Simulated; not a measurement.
# Electron–phonon coupling of ScAl₃ on finer and finer meshes

ScAl₃, cubic, space group Pm3̄m (No. 221), a = 4.106 Å. Computed with PBE. λ is the coupling constant of electrons and phonons, and the mesh of the coupling is the one on which the scattering of electrons was summed.

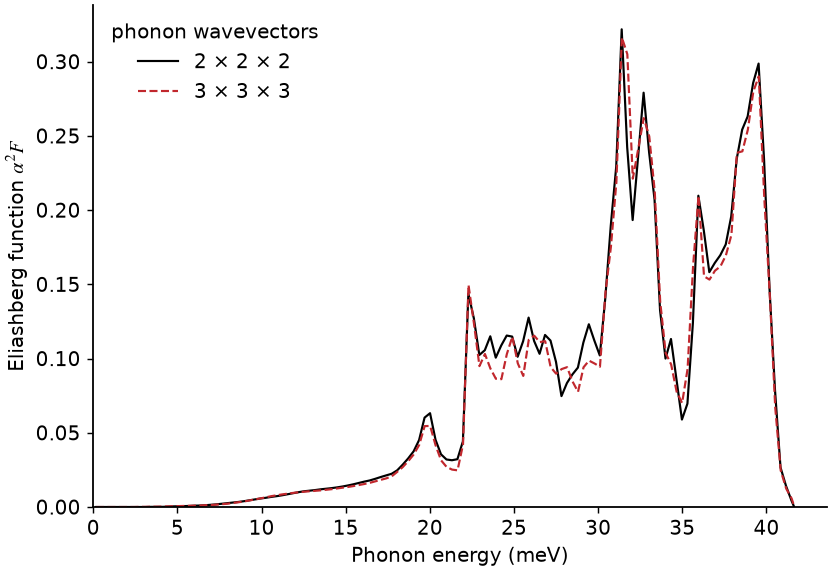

| phonon wavevectors | k-points | mesh of the coupling | λ | resistivity at 300 K (μΩ cm) |
| --- | --- | --- | --- | --- |
| 2 × 2 × 2 | 6 × 6 × 6 | 12 × 12 × 12 | 0.214 | 7.43 |
| 3 × 3 × 3 | 12 × 12 × 12 | 20 × 20 × 20 | 0.207 | 7.18 |

From the coarser to the finer set of meshes λ goes from 0.214 to 0.207, a change of 3.4 %. The meshes of electrons and phonons grow together, so the change belongs to both. Halving the mesh of the coupling within the last run changes λ by 6 %, so it is settled no better than that. How far the last value still is from that of endlessly fine meshes can't be read off these runs.

Measured cost of the runs behind these results (DFPT phonons and electron-phonon coupling, PBE, ScAl3, 4 atoms, cutoff 420 eV), all on 1 × NVIDIA GB200 (shared by up to 2 runs) with 16 threads of Arm Neoverse V2, shared host:

| k-mesh | q-mesh | dense mesh | wall time |
| --- | --- | --- | --- |
| 6×6×6 | 2×2×2 | 12×12×12 | 14 s |
| 12×12×12 | 3×3×3 | 20×20×20 | 34 s |
